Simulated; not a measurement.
C₂H₆BBr: single-point calculation

System: C₂H₆BBr.
Method: RKS PBE0-D4/def2-TZVPP.

The geometry is a transition state. The reaction was set up to form Br2–H4 and to break B1–Br2 and C3–H4 (atoms counted from 1 in the order of the input); sticks are drawn by distance alone. The geometry comes from this level: PBE0-D4/def2-TZVP.

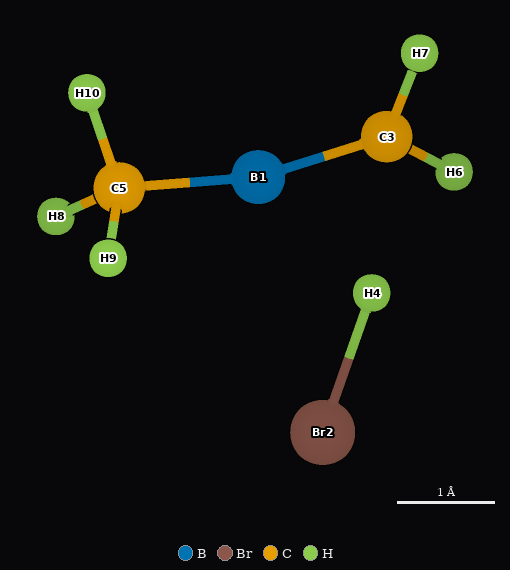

Figure 1. The structure as given in the input (ball-and-stick view, seen at a tilt; atoms are numbered from 1 in the order of the input). Bond lengths as drawn: Br–H 1.62 Å, B–C 1.41 to 1.52 Å and C–H 1.08 to 1.10 Å.

## Input
```yaml
crystal:
  periodic: [false, false, false]
  atoms:
    - {symbol: B, position_ang: [-0.194956, 0.149815, 0.165118]}
    - {symbol: Br, position_ang: [0.110403, -1.022773, -2.292362]}
    - {symbol: C, position_ang: [-0.390419, 1.423878, -0.399604]}
    - {symbol: H, position_ang: [0.354497, 0.320707, -1.429750]}
    - {symbol: C, position_ang: [0.211720, -0.992388, 1.084660]}
    - {symbol: H, position_ang: [-1.000270, 1.670421, -1.258350]}
    - {symbol: H, position_ang: [0.012837, 2.278189, 0.143710]}
    - {symbol: H, position_ang: [-0.573046, -1.752989, 1.117752]}
    - {symbol: H, position_ang: [1.138237, -1.473170, 0.767436]}
    - {symbol: H, position_ang: [0.330997, -0.601789, 2.101391]}
basis:
  gaussian: {orbitals: def2-TZVPP}
hamiltonian: {xc: pbe0, dispersion: d4}
output: {orbitals: {seedname: orbitals}}
```

Launched with:
```bash
dft run in.yaml --threads 4 --pin off --events-out ev --progress --plain --max-ram 9574MiB
```

## The program's output
```
Functional definition: PBE0
  name "PBE0"
  cite "Adamo & Barone, J. Chem. Phys. 110, 6158 (1999) doi:10.1063/1.478522"
  cite "Perdew, Burke & Ernzerhof, Phys. Rev. Lett. 77, 3865 (1996) doi:10.1103/PhysRevLett.77.3865"
  parent pbe
  parameter a = 0.25
  parameter kappa = 0.804
  parameter beta = 0.06672455060314922
  exchange = (1 - a)*pbe_x(kappa = kappa, mu = beta*pi^2/3) + a*exact_x
  correlation = pbe_c(beta = beta)
1296 factors; their error is unknown
mean field evaluation 1: about -72872.1034 eV, gradient 6.6e1 eV
mean field evaluation 2: about -72866.4909 eV, gradient 7.4e1 eV
mean field evaluation 4: about -72881.8899 eV, gradient 5.0e0 eV
mean field evaluation 8: about -72881.9409 eV, gradient 7.3e-2 eV
mean field evaluation 16: about -72882.3696 eV, gradient 9.1e-5 eV
mean field -72882.36956326 eV, -2678.3776800055 hartree, gradient 1.9e-5 eV, S^2 0.000000; 0 other end points of the search recorded, 0 dependent functions left out
reference -72882.36959322 eV, -2678.3776811065 hartree; 29, 29 occupied and 196, 196 virtual orbitals, 1296 factors
Total energy: -72882.53779159 eV, -2678.3838622826 hartree
```

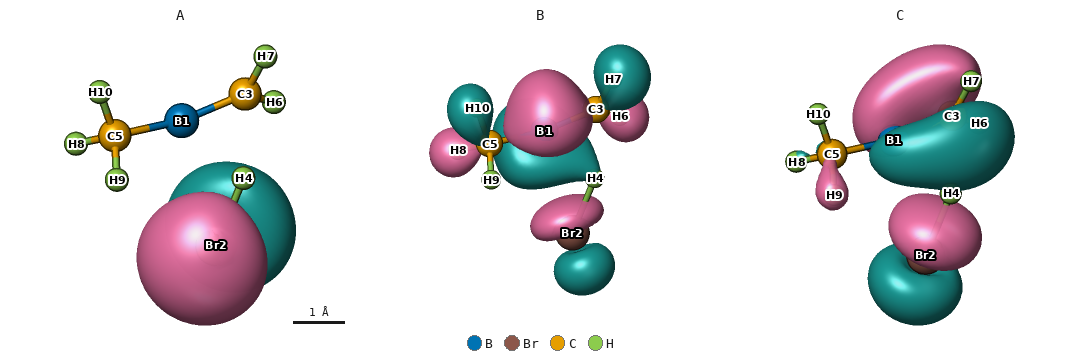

Figure 2. Three frontier orbitals at ±0.1 Å⁻³ᐟ² (teal and pink are the two phases). A is the HOMO−1 (−7.92 eV). C is the HOMO (−7.00 eV). By Hirshfeld shares it lies mainly on C3 (40 %), Br2 (25 %) and B1 (20 %). B is the LUMO (−1.26 eV). Its weight (Hirshfeld) is mainly on B1 (45 %), Br2 (15 %), C3 (10 %) and C5 (10 %). The HOMO–LUMO gap is 5.74 eV between the orbital energies.

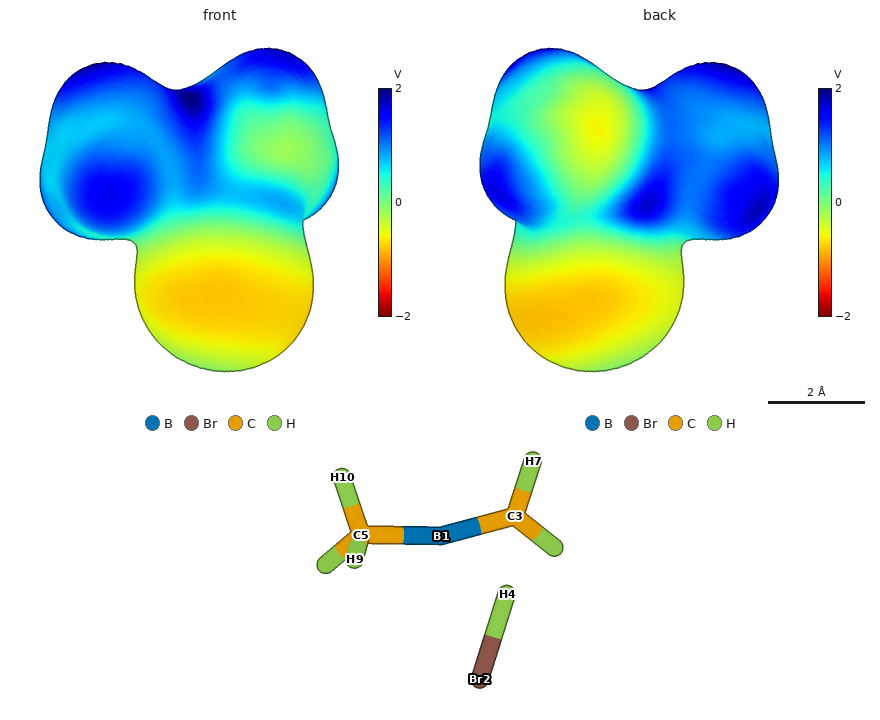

Figure 3. The molecular electrostatic potential painted on the density surface at 0.004 e/bohr³, seen at a tilt and from behind; the colour scale runs from red (negative) to blue (positive). The bare structure is drawn below in the same view. A positive charge is drawn to the negative regions and a negative charge to the positive ones.

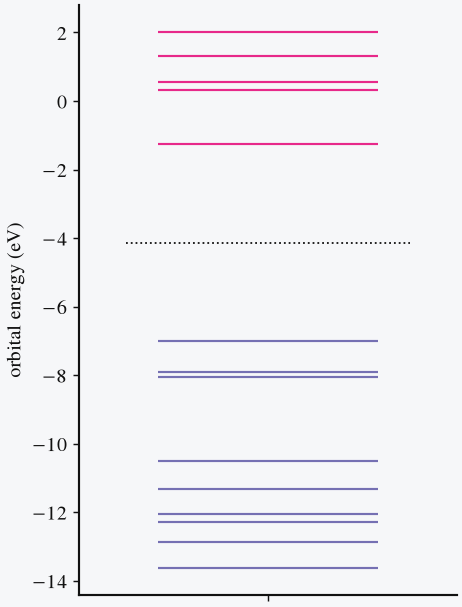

Figure 4. Orbital energies near the frontier; the dotted line parts filled from empty levels, and levels within 0.02 eV of each other stand side by side. Highest filled −7.00 eV, lowest empty −1.26 eV, 5.74 eV apart.

## Results in brief

```tsv
quantity	value
outcome	converged
total energy	−72882.5378 eV
mean-field energy	−72882.3696 eV
dispersion energy	−0.1682 eV
SCF solution under orbital rotations	stable
HOMO	−7.00 eV
LUMO	−1.26 eV
hardware	4 threads of Arm Neoverse V2, 23 GiB of memory available, shared host
wall time	2.6 s (CPU time 9.6 s)
peak memory	0.52 GiB
```
